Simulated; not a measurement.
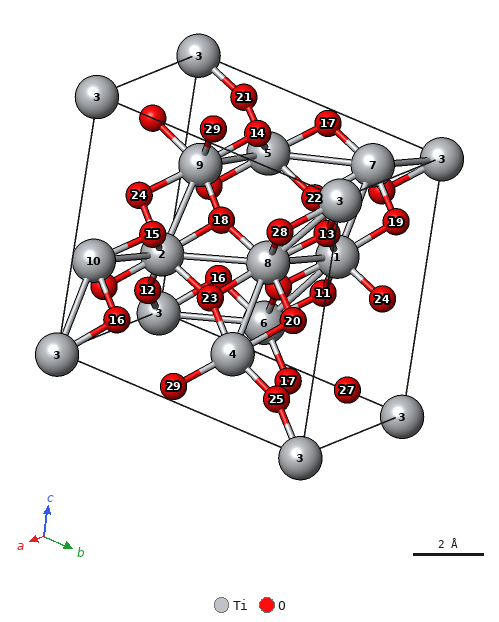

Figure 1. The input geometry (ball-and-stick view of the cell of the calculation, seen slightly off an axis; atoms are numbered from 1 in the order of the input). An atom can appear more than once, as a periodic image. Near neighbours in the periodic cell (some may lie outside the picture): Ti has 6 O at 1.81 to 2.08 Å and 4 Ti at 2.93 to 3.12 Å; O has 3 Ti at 1.81 to 2.08 Å.

# Run report: TiO2, geometry relaxation (part 1 of 3)

The run: geometry relaxation of TiO2 (30 atoms in the cell). Method and program: DFT PBEsol, scalar-relativistic, plane waves, PAW, no spin polarisation.

The structure derives from a Materials Project entry. It belongs to a series of runs on one base structure; here: the perfect supercell shaken and relaxed. Figures and captions count atoms from 1; the log counts them from 0 in places.

**Input file**
```yaml
crystal:
  lattice:
    - [5.6531883446, 1.8843961149, -4.7791527478]
    - [-1.8843961149, 5.6531883446, 4.7791527478]
    - [1.8843961149, -5.6531883446, 4.7791527478]
  atoms:
    - { symbol: Ti, position: [0.4010867152, 0.800199142, 0.5973422965] }
    - { symbol: Ti, position: [0.5911750056, 0.1933771722, 0.3930966487] }
    - { symbol: Ti, position: [-0.0139385162, 0.9927218474, -0.0137556902] }
    - { symbol: Ti, position: [0.8052820936, 0.6030809061, 0.2041664534] }
    - { symbol: Ti, position: [0.1966430381, 0.3976280004, 0.8034793261] }
    - { symbol: Ti, position: [0.0923843723, 0.4443943677, 0.1482073508] }
    - { symbol: Ti, position: [0.2986575782, 0.8447355452, 0.9537108143] }
    - { symbol: Ti, position: [0.6971385693, 0.6455247156, 0.5595926821] }
    - { symbol: Ti, position: [0.5067834944, 0.2562729136, 0.7516618623] }
    - { symbol: Ti, position: [0.90672205, 0.0493047323, 0.3607783912] }
    - { symbol: O, position: [0.0929950348, 0.6536631327, 0.3471938965] }
    - { symbol: O, position: [0.3114276267, 0.0562867961, 0.1530376945] }
    - { symbol: O, position: [0.7030236315, 0.8573968915, 0.7585788133] }
    - { symbol: O, position: [0.503843574, 0.4571500213, 0.9542174397] }
    - { symbol: O, position: [0.8951139582, 0.2564592403, 0.5448292912] }
    - { symbol: O, position: [1.0041858855, 0.2091448159, 0.2114176518] }
    - { symbol: O, position: [0.1940005682, 0.608409727, 0.0043051982] }
    - { symbol: O, position: [0.5992266781, 0.4042590081, 0.6114910393] }
    - { symbol: O, position: [0.4097577068, 0.0089899497, 0.8183204898] }
    - { symbol: O, position: [0.8003055221, 0.8149518168, 0.4191789787] }
    - { symbol: O, position: [0.098388191, 0.2332271091, 0.9399639671] }
    - { symbol: O, position: [0.2966172676, 0.639673471, 0.7444075241] }
    - { symbol: O, position: [0.714003164, 0.4499010334, 0.3464685047] }
    - { symbol: O, position: [0.5056930024, 0.0377774478, 0.545716884] }
    - { symbol: O, position: [0.893955863, 0.8319039376, 0.1359096686] }
    - { symbol: O, position: [0.3904849204, 0.5872499046, 0.3926670112] }
    - { symbol: O, position: [0.6004330989, 0.9916718159, 0.1882913504] }
    - { symbol: O, position: [-0.0034948906, 0.7835103422, 0.7814740679] }
    - { symbol: O, position: [0.7987262692, 0.3920464637, 0.9931719896] }
    - { symbol: O, position: [0.1976016439, 0.1879765776, 0.5924211875] }
basis:
  ecutwfc: 420
  xc_grid: 2
kpoints:
  mp_grid: { grid: [2, 2, 2], shift: [0.5, 0.5, 0.5] }
hamiltonian:
  xc: pbesol
scf:
  occupations: { method: gaussian, width: 0.02 }
output:
  forces: true
  stress: false
  eigenvalues: true
relax:
  adjacent_minimum: "off"
  f_tol: 0.03
  max_steps: 25
```

Run as:
```bash
dft run input.yaml --threads 8 --pin off --max-ram 16384MiB --backend cpu --events-out ev --progress --plain --runs-dir out
```

**Output**
```
Engine: dft, aarch64-unknown-linux-gnu
Pseudopotentials: kind: paw
Pseudopotential: Ti, paw, valence charge 12, recommended cutoff 420 eV (normal), Ti.paw
Pseudopotential: O, paw, valence charge 6, recommended cutoff 420 eV (normal), O.paw
Functional definition: PBEsol
  exchange = pbesol_x
  correlation = pbesol_c
Crystal: 30 atoms, lattice volume = 339.411 Å³
Basis set: ecut = 420 eV, 6639 PW (Γ), exchange–correlation on 108×108×108 points (8 copies of the dense FFT grid, shifted against one another)
Bands: 150, of which v1, the nominal top of the filled ones, is band 120 counted from 1 (119 counted from 0)
Symmetry: 1 space group operations
Space group: P1 (ITA 1), of the structure as read, at distance tolerance 7.0e-5 Å
k-points: 4 of 8 (time reversal used)
Non-local potential: Ti, projectors of the file, l = 0: 3, l = 1: 2, l = 2: 3, l = 3: 1
Non-local potential: O, projectors of the file, l = 0: 2, l = 1: 2, l = 2: 1
PAW form: soft (Blöchl's): semilocal exchange-correlation on the pseudo side does not see the compensation charge
PAW frozen core: Ti, regenerated for the run's functional, and the local potential with it (the file was generated under x = pbe(κ = 0.804, μ = 0.2195149727645171), c = pbe(β = 0.06672455060314922))
PAW frozen core: O, regenerated for the run's functional, and the local potential with it (the file was generated under x = pbe(κ = 0.804, μ = 0.2195149727645171), c = pbe(β = 0.06672455060314922))
PAW one-centre angular grid: Ti, 590 points (default); XC on 64 Gauss nodes
PAW one-centre angular grid: O, 110 points (default); XC on 64 Gauss nodes
Initial density: superposition of atomic densities (neutral atoms: chi_scale 0, normalization atom), corrected by the library's trained network
Initial wavefunctions: pseudopotential atomic-orbital guess
Functional: x = pbesol(κ = 0.804, μ = 0.12345679012345678), c = pbesol(β = 0.046)
SCF iter   1: F=—  HF=-35997.988121 eV  |F-HF|=—  |Δ(HF+E_count)|=         —  Δρ=1.60e-2  dr2=6.62e-1  ethr=1.77e-3  ⟨swp⟩=5.0  Hψ=2292  notcnv=0  defer=32
preconditioner: auto → Resta (q_TF=auto, 2.575 Å⁻¹)  ε∞=8.0  [insulator: Δε(μ)=2.039 eV  Ē_g=9.614 eV  σ=0.020 eV  W_gap=1.00  n_scr=86 (ndim 8)  ℏωp=25.5 eV  f_vac=0.100  D(μ)=0.00/eV (n_scr^D=0)  ε∞_Penn≈8.0]
SCF iter   2: F=—  HF=-35997.858271 eV  |F-HF|=—  |Δ(HF+E_count)|=   1.30e-1  Δρ=6.65e-3  dr2=1.36e-1  ethr=2.76e-4  ⟨swp⟩=2.0  Hψ=1022  notcnv=0  defer=98
SCF iter   3: F=—  HF=-35997.834415 eV  |F-HF|=—  |Δ(HF+E_count)|=   2.39e-2  Δρ=2.46e-3  dr2=1.58e-2  ethr=5.67e-5  ⟨swp⟩=3.0  Hψ=769  notcnv=0  defer=98
SCF iter   4: F=—  HF=-35997.832048 eV  |F-HF|=—  |Δ(HF+E_count)|=   2.37e-3  Δρ=7.04e-4  dr2=1.60e-3  ethr=6.59e-6  ⟨swp⟩=2.2  Hψ=911  notcnv=0  defer=98
SCF iter   5: F=—  HF=-35997.832520 eV  |F-HF|=—  |Δ(HF+E_count)|=   4.73e-4  Δρ=3.85e-4  dr2=5.22e-4  ethr=6.65e-7  ⟨swp⟩=2.0  Hψ=779  notcnv=0  defer=98
SCF iter   6: F=—  HF=-35997.832502 eV  |F-HF|=—  |Δ(HF+E_count)|=   1.86e-5  Δρ=1.10e-4  dr2=4.61e-5  ethr=2.18e-7  ⟨swp⟩=2.0  Hψ=759  notcnv=0  defer=98
SCF iter   7: F=-35997.832532 eV  HF=-35997.832543 eV  |F-HF|=1.09e-5  |Δ(HF+E_count)|=   4.09e-5  Δρ=7.49e-5  dr2=2.07e-5  ethr=9.37e-9  ⟨swp⟩=10.0  Hψ=2601  notcnv=0
SCF 1 converged in 7 iterations: F = -35997.832532 eV  dr2 = 2.07e-5
  greatest PAW one-centre occupation: 0.999 electrons in one spin orbital (limit 2), on the Ti atom at site 6 (counted from 0), in its partial waves of l = 0
relax step   1: F+E_penalty+E_count = -35997.83253191 eV  Δ(F+E_penalty+E_count) = +0.000e0 eV  max|allowed force component| = 1.918e0 eV/Å  Δτ_max = 0.0000 Å  (7 SCF iters, dr2 threshold 2.25e-5 eV, accepted)
Initial density: handed on by an earlier stage of this run
Initial wavefunctions: those handed on with the density
iter 1 solved again at ethr=3.46e-5 eV; its pass at ethr=3.10e-3 eV (dr2=8.31e-2 eV) is discarded
SCF iter   1: F=—  HF=-35998.416641 eV  |F-HF|=—  |Δ(HF+E_count)|=         —  Δρ=5.65e-3  dr2=8.47e-2  ethr=3.46e-5  ⟨swp⟩=2.0  Hψ=1830  notcnv=0  defer=96
preconditioner: auto → Resta (q_TF=auto, 2.575 Å⁻¹)  ε∞=7.9  [insulator: Δε(μ)=2.335 eV  Ē_g=9.703 eV  σ=0.020 eV  W_gap=1.00  n_scr=86 (ndim 8)  ℏωp=25.5 eV  f_vac=0.096  D(μ)=0.00/eV (n_scr^D=0)  ε∞_Penn≈7.9]
SCF iter   2: F=—  HF=-35998.404780 eV  |F-HF|=—  |Δ(HF+E_count)|=   1.19e-2  Δρ=2.74e-3  dr2=1.55e-2  ethr=3.46e-5  ⟨swp⟩=4.2  Hψ=799  notcnv=0  defer=96
SCF iter   3: F=—  HF=-35998.403055 eV  |F-HF|=—  |Δ(HF+E_count)|=   1.73e-3  Δρ=1.45e-3  dr2=5.12e-3  ethr=6.48e-6  ⟨swp⟩=2.0  Hψ=841  notcnv=0  defer=96
SCF iter   4: F=—  HF=-35998.402504 eV  |F-HF|=—  |Δ(HF+E_count)|=   5.50e-4  Δρ=4.76e-4  dr2=9.59e-4  ethr=2.14e-6  ⟨swp⟩=2.0  Hψ=790  notcnv=0  defer=96
SCF iter   5: F=—  HF=-35998.402392 eV  |F-HF|=—  |Δ(HF+E_count)|=   1.12e-4  Δρ=1.93e-4  dr2=1.50e-4  ethr=3.99e-7  ⟨swp⟩=2.0  Hψ=744  notcnv=0  defer=96
SCF iter   6: F=—  HF=-35998.402405 eV  |F-HF|=—  |Δ(HF+E_count)|=   1.29e-5  Δρ=1.21e-4  dr2=5.05e-5  ethr=4.17e-8  ⟨swp⟩=8.8  Hψ=2754  notcnv=0
SCF iter   7: F=-35998.402405 eV  HF=-35998.402405 eV  |F-HF|=4.92e-7  |Δ(HF+E_count)|=   6.99e-7  Δρ=3.52e-5  dr2=5.93e-6  ethr=2.11e-8  ⟨swp⟩=5.0  Hψ=1895  notcnv=0
SCF 2 converged in 7 iterations: F = -35998.402405 eV  dr2 = 5.93e-6
relax step   2: F+E_penalty+E_count = -35998.40240501 eV  Δ(F+E_penalty+E_count) = -5.699e-1 eV  max|allowed force component| = 1.048e0 eV/Å  Δτ_max = 0.0565 Å  (7 SCF iters, dr2 threshold 1.00e-4 eV, accepted)
SCF iter   1: F=—  HF=-35998.705177 eV  |F-HF|=—  |Δ(HF+E_count)|=         —  Δρ=8.54e-3  dr2=1.95e-1  ethr=5.19e-4  ⟨swp⟩=4.0  Hψ=1227  notcnv=0  defer=96
preconditioner: auto → Resta (q_TF=auto, 2.575 Å⁻¹)  ε∞=7.9  [insulator: Δε(μ)=2.343 eV  Ē_g=9.687 eV  σ=0.020 eV  W_gap=1.00  n_scr=86 (ndim 8)  ℏωp=25.5 eV  f_vac=0.096  D(μ)=0.00/eV (n_scr^D=0)  ε∞_Penn≈7.9]
SCF iter   2: F=—  HF=-35998.663932 eV  |F-HF|=—  |Δ(HF+E_count)|=   4.12e-2  Δρ=4.42e-3  dr2=5.12e-2  ethr=8.11e-5  ⟨swp⟩=2.0  Hψ=716  notcnv=0  defer=96
SCF iter   3: F=—  HF=-35998.651677 eV  |F-HF|=—  |Δ(HF+E_count)|=   1.23e-2  Δρ=2.35e-3  dr2=1.82e-2  ethr=2.13e-5  ⟨swp⟩=3.2  Hψ=830  notcnv=0  defer=96
SCF iter   4: F=—  HF=-35998.648113 eV  |F-HF|=—  |Δ(HF+E_count)|=   3.56e-3  Δρ=5.41e-4  dr2=9.78e-4  ethr=7.57e-6  ⟨swp⟩=2.0  Hψ=864  notcnv=0  defer=96
SCF iter   5: F=—  HF=-35998.648068 eV  |F-HF|=—  |Δ(HF+E_count)|=   4.47e-5  Δρ=2.87e-4  dr2=2.80e-4  ethr=4.07e-7  ⟨swp⟩=2.0  Hψ=814  notcnv=0  defer=96
SCF iter   6: F=—  HF=-35998.648067 eV  |F-HF|=—  |Δ(HF+E_count)|=   8.15e-7  Δρ=1.30e-4  dr2=5.80e-5  ethr=2.86e-8  ⟨swp⟩=9.8  Hψ=2825  notcnv=0
SCF iter   7: F=-35998.648068 eV  HF=-35998.648068 eV  |F-HF|=2.20e-7  |Δ(HF+E_count)|=   2.70e-7  Δρ=5.39e-5  dr2=1.23e-5  ethr=2.42e-8  ⟨swp⟩=5.8  Hψ=1978  notcnv=0
SCF 3 converged in 7 iterations: F = -35998.648068 eV  dr2 = 1.23e-5
  greatest PAW one-centre occupation: 0.999 electrons in one spin orbital (limit 2), on the Ti atom at site 5 (counted from 0), in its partial waves of l = 0
relax step   3: F+E_penalty+E_count = -35998.64806751 eV  Δ(F+E_penalty+E_count) = -2.457e-1 eV  max|allowed force component| = 3.843e-2 eV/Å  Δτ_max = 0.0763 Å  (7 SCF iters, dr2 threshold 6.87e-5 eV, accepted)
iter 1 solved again at ethr=5.13e-9 eV; its pass at ethr=3.10e-3 eV (dr2=1.23e-5 eV) is discarded
SCF iter   1: F=—  HF=-35998.648066 eV  |F-HF|=—  |Δ(HF+E_count)|=         —  Δρ=5.40e-5  dr2=1.23e-5  ethr=5.13e-9  ⟨swp⟩=1.0  Hψ=1416  notcnv=0
preconditioner: auto → Resta (q_TF=auto, 2.575 Å⁻¹)  ε∞=8.0  [insulator: Δε(μ)=2.331 eV  Ē_g=9.671 eV  σ=0.020 eV  W_gap=1.00  n_scr=86 (ndim 8)  ℏωp=25.5 eV  f_vac=0.096  D(μ)=0.00/eV (n_scr^D=0)  ε∞_Penn≈8.0]
SCF iter   2: F=—  HF=-35998.648070 eV  |F-HF|=—  |Δ(HF+E_count)|=   3.41e-6  Δρ=3.23e-5  dr2=5.14e-6  ethr=5.12e-9  ⟨swp⟩=2.0  Hψ=742  notcnv=0
SCF iter   3: F=—  HF=-35998.648071 eV  |F-HF|=—  |Δ(HF+E_count)|=   1.53e-6  Δρ=2.10e-5  dr2=2.68e-6  ethr=2.14e-9  ⟨swp⟩=2.0  Hψ=718  notcnv=0
SCF iter   4: F=—  HF=-35998.648072 eV  |F-HF|=—  |Δ(HF+E_count)|=   1.38e-6  Δρ=1.06e-5  dr2=4.88e-7  ethr=1.12e-9  ⟨swp⟩=2.0  Hψ=744  notcnv=0
SCF iter   5: F=-35998.648072 eV  HF=-35998.648072 eV  |F-HF|=1.22e-8  |Δ(HF+E_count)|=   1.43e-8  Δρ=4.33e-6  dr2=5.51e-8  ethr=4.17e-11  ⟨swp⟩=4.0  Hψ=2195  notcnv=0
SCF 4 converged in 5 iterations: F = -35998.648072 eV  dr2 = 5.51e-8
relax step   4: F+E_penalty+E_count = -35998.64807243 eV  Δ(F+E_penalty+E_count) = -4.917e-6 eV  max|allowed force component| = 3.803e-2 eV/Å  Δτ_max = 0.0000 Å  (5 SCF iters, accepted)
SCF iter   1: F=—  HF=-35998.650435 eV  |F-HF|=—  |Δ(HF+E_count)|=         —  Δρ=8.64e-4  dr2=1.67e-3  ethr=1.88e-5  ⟨swp⟩=2.0  Hψ=1032  notcnv=0  defer=96
preconditioner: auto → Resta (q_TF=auto, 2.575 Å⁻¹)  ε∞=7.9  [insulator: Δε(μ)=2.331 eV  Ē_g=9.671 eV  σ=0.020 eV  W_gap=1.00  n_scr=86 (ndim 8)  ℏωp=25.5 eV  f_vac=0.096  D(μ)=0.00/eV (n_scr^D=0)  ε∞_Penn≈7.9]
SCF iter   2: F=—  HF=-35998.650138 eV  |F-HF|=—  |Δ(HF+E_count)|=   2.97e-4  Δρ=4.76e-4  dr2=5.51e-4  ethr=6.95e-7  ⟨swp⟩=1.0  Hψ=692  notcnv=0  defer=96
SCF iter   3: F=—  HF=-35998.650027 eV  |F-HF|=—  |Δ(HF+E_count)|=   1.11e-4  Δρ=2.16e-4  dr2=1.45e-4  ethr=2.30e-7  ⟨swp⟩=2.0  Hψ=816  notcnv=0  defer=96
SCF iter   4: F=—  HF=-35998.650002 eV  |F-HF|=—  |Δ(HF+E_count)|=   2.48e-5  Δρ=5.23e-5  dr2=6.91e-6  ethr=6.06e-8  ⟨swp⟩=2.0  Hψ=784  notcnv=0  defer=96
SCF iter   5: F=—  HF=-35998.649760 eV  |F-HF|=—  |Δ(HF+E_count)|=   2.41e-4  Δρ=2.76e-5  dr2=2.72e-6  ethr=2.88e-9  ⟨swp⟩=2.0  Hψ=814  notcnv=0  defer=96
SCF iter   6: F=—  HF=-35998.649760 eV  |F-HF|=—  |Δ(HF+E_count)|=   1.34e-7  Δρ=1.02e-5  dr2=3.44e-7  ethr=1.13e-9  ⟨swp⟩=2.0  Hψ=760  notcnv=0  defer=96
SCF iter   7: F=-35998.649760 eV  HF=-35998.649760 eV  |F-HF|=3.89e-9  |Δ(HF+E_count)|=   5.14e-8  Δρ=4.56e-6  dr2=7.59e-8  ethr=4.17e-11  ⟨swp⟩=9.0  Hψ=2596  notcnv=0
SCF 5 converged in 7 iterations: F = -35998.649760 eV  dr2 = 7.59e-8
  greatest PAW one-centre occupation: 0.999 electrons in one spin orbital (limit 2), on the Ti atom at site 0 (counted from 0), in its partial waves of l = 0
relax step   5: F+E_penalty+E_count = -35998.64976032 eV  Δ(F+E_penalty+E_count) = -1.688e-3 eV  max|allowed force component| = 1.555e-3 eV/Å  Δτ_max = 0.0129 Å  (7 SCF iters, accepted)
```

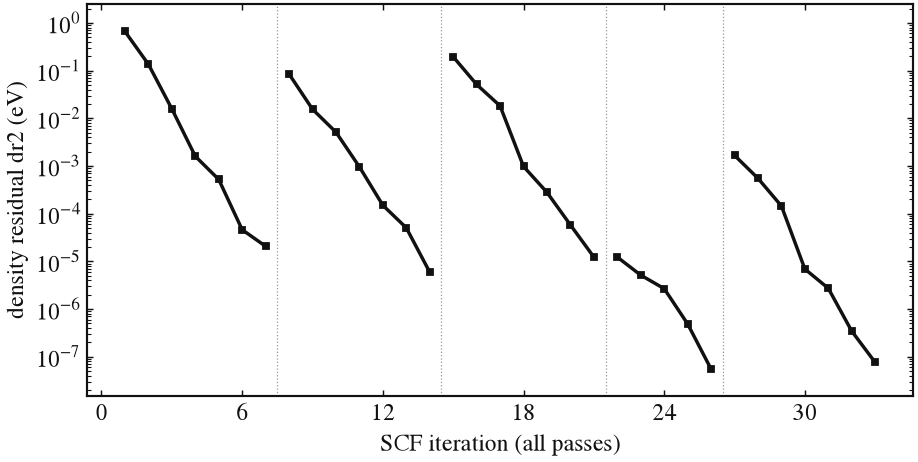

Figure 2. Convergence of the self-consistent field: density residual dr2 against the SCF iteration. The dotted lines part the SCF passes of the relaxation: geometry steps, rejected trials and re-solves on a re-selected basis. The 5 passes take 5 to 7 iterations each, 33 in all.

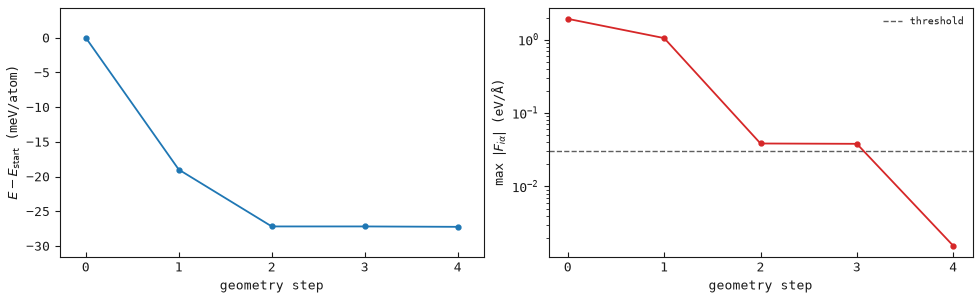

Figure 3. Progress of the relaxation, step by step (the first geometry is step 0 here and step 1 in the log).

Timing: the PBEsol relaxation behind this (30 atoms in its input) took 25 s of wall time on 8 threads of Arm Neoverse V1, with a peak memory of 1.2 GiB. The host was shared, and the program was a development build.
